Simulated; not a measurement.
**C$_{2}$H$_{8}$OSi$_{2}$ (charge +1): single-point calculation**

C$_{2}$H$_{8}$OSi$_{2}$, charge +1, multiplicity 2, computed with UKS RPBE/aug-cc-pVTZ.

Some settings of this run were made unusual or wrong on purpose. The geometry comes from this level: PBE0-D4/def2-TZVP.

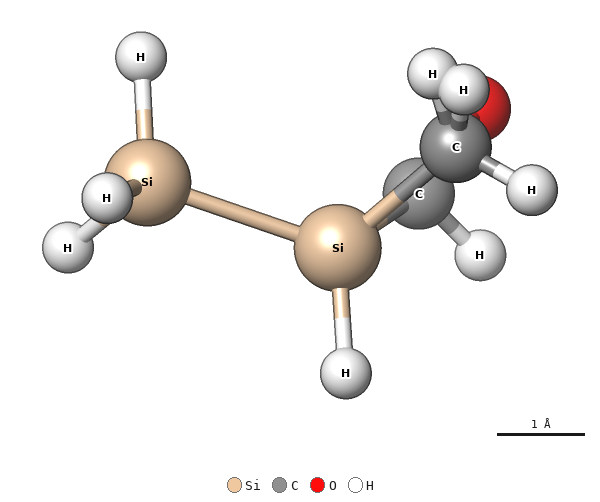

**Figure 1.** The input geometry (ball-and-stick view, seen at a tilt).

Input file:
```yaml
crystal:
  periodic: [false, false, false]
  atoms:
    - {symbol: Si, position_ang: [-2.061241, 0.562455, -0.380695]}
    - {symbol: Si, position_ang: [-0.103786, -0.097266, 0.716267]}
    - {symbol: C, position_ang: [0.965439, -1.388291, -0.179881]}
    - {symbol: O, position_ang: [1.847983, -0.344334, -0.633528]}
    - {symbol: C, position_ang: [1.493527, 0.786028, 0.185727]}
    - {symbol: H, position_ang: [-2.562565, 1.850371, 0.172310]}
    - {symbol: H, position_ang: [-1.783725, 0.740404, -1.831243]}
    - {symbol: H, position_ang: [-3.123962, -0.467355, -0.219458]}
    - {symbol: H, position_ang: [-0.359826, -0.280442, 2.174947]}
    - {symbol: H, position_ang: [1.488975, -2.095885, 0.474846]}
    - {symbol: H, position_ang: [1.736934, 1.743174, -0.120037]}
    - {symbol: H, position_ang: [1.436934, 1.693174, -0.420037]}
    - {symbol: H, position_ang: [2.227217, 0.943627, 0.985919]}
basis:
  gaussian: {orbitals: aug-cc-pVTZ, fitting: {mean_field: cc-pVTZ-jkfit}, final_grid: {core_spheres: 20, valence_spheres: 16, degree: 47}}
total_charge: 1
magnetization: {spin_polarized: true, initial_magnetization: 1}
hamiltonian: {xc: {name: RPBE}}
accuracy: high
output: {forces: true}
```

Run as:
```bash
dft run in.yaml --threads 4 --pin off --events-out ev --progress --plain --max-ram 10444MiB
```

Output:
```
Functional definition: RPBE
  name "RPBE"
  cite "Hammer, Hansen & Nørskov, Phys. Rev. B 59, 7413 (1999) doi:10.1103/PhysRevB.59.7413"
  cite "Perdew, Burke & Ernzerhof, Phys. Rev. Lett. 77, 3865 (1996) doi:10.1103/PhysRevLett.77.3865"
  parameter kappa = 0.804
  parameter beta = 0.06672455060314922
  exchange = rpbe_x(kappa = kappa, mu = beta*pi^2/3)
  correlation = pbe_c(beta = beta)
719 factors; integrals over basis functions are off by at most 7.4e-1 eV
mean field evaluation 1: about -19969.8761 eV, gradient 6.0e1 eV
mean field evaluation 2: about -19733.4690 eV, gradient 1.9e2 eV
mean field evaluation 4: about -19983.3254 eV, gradient 3.5e1 eV
mean field evaluation 8: about -19987.7602 eV, gradient 3.1e-1 eV
mean field evaluation 16: about -19987.7601 eV, gradient 4.9e-4 eV
mean field -19987.76007918 eV, -734.5366347194 hartree, gradient 5.8e-8 eV, S^2 0.754230; 0 other end points of the search recorded, 0 dependent functions left out
the calculation of the forces begins
reference -19987.76008776 eV, -734.5366350346 hartree; 28, 27 occupied and 394, 395 virtual orbitals, 719 factors
Total energy: -19987.76008776 eV, -734.5366350346 hartree
Atom 0 at    -2.061241     0.562455    -0.380695 Å, force    -0.620447     0.332976    -0.407614 eV/Å
Atom 1 at    -0.103786    -0.097266     0.716267 Å, force    -2.275981    -0.882886     0.116501 eV/Å
Atom 2 at     0.965439    -1.388291    -0.179881 Å, force    -0.257927     1.342252     1.702731 eV/Å
Atom 3 at     1.847983    -0.344334    -0.633528 Å, force     1.364143     1.137808    -0.846259 eV/Å
Atom 4 at     1.493527     0.786028     0.185727 Å, force    -0.177959    -8.192474     3.736247 eV/Å
Atom 5 at    -2.562565     1.850371     0.172310 Å, force     0.085693     0.170545     0.169430 eV/Å
Atom 6 at    -1.783725     0.740404    -1.831243 Å, force     0.193902     0.006721    -0.170376 eV/Å
Atom 7 at    -3.123962    -0.467355    -0.219458 Å, force     0.079883    -0.247726     0.160550 eV/Å
Atom 8 at    -0.359826    -0.280442     2.174947 Å, force     0.325493     0.174121     0.196963 eV/Å
Atom 9 at     1.488975    -2.095885     0.474846 Å, force     0.207969    -0.691177    -0.779819 eV/Å
Atom 10 at     1.736934     1.743174    -0.120037 Å, force    31.068854     9.655787    27.199593 eV/Å
Atom 11 at     1.436934     1.693174    -0.420037 Å, force   -30.249991    -2.805519   -31.358859 eV/Å
Atom 12 at     2.227217     0.943627     0.985919 Å, force     0.256369    -0.000429     0.280914 eV/Å
Dipole moment:     0.732844     0.715451     0.336883 e Å
```

What the run reported:

```json
{"quantity": "outcome", "value": "converged"}
{"quantity": "total energy", "value": "−19987.7601 eV"}
{"quantity": "⟨S²⟩", "value": "0.754"}
{"quantity": "SCF solution under orbital rotations", "value": "stable"}
{"quantity": "largest force (length of the vector)", "value": "43.661 eV/Å"}
{"quantity": "hardware", "value": "4 threads of Arm Neoverse V1, 23 GiB of memory available, shared host"}
{"quantity": "wall time", "value": "18 s (CPU time 67 s)"}
{"quantity": "peak memory", "value": "0.93 GiB"}
```

Diagnosis:

A setting was made wrong on purpose: two atoms are placed far too close. The program still converged, but the numbers can't be taken as results for the intended system.
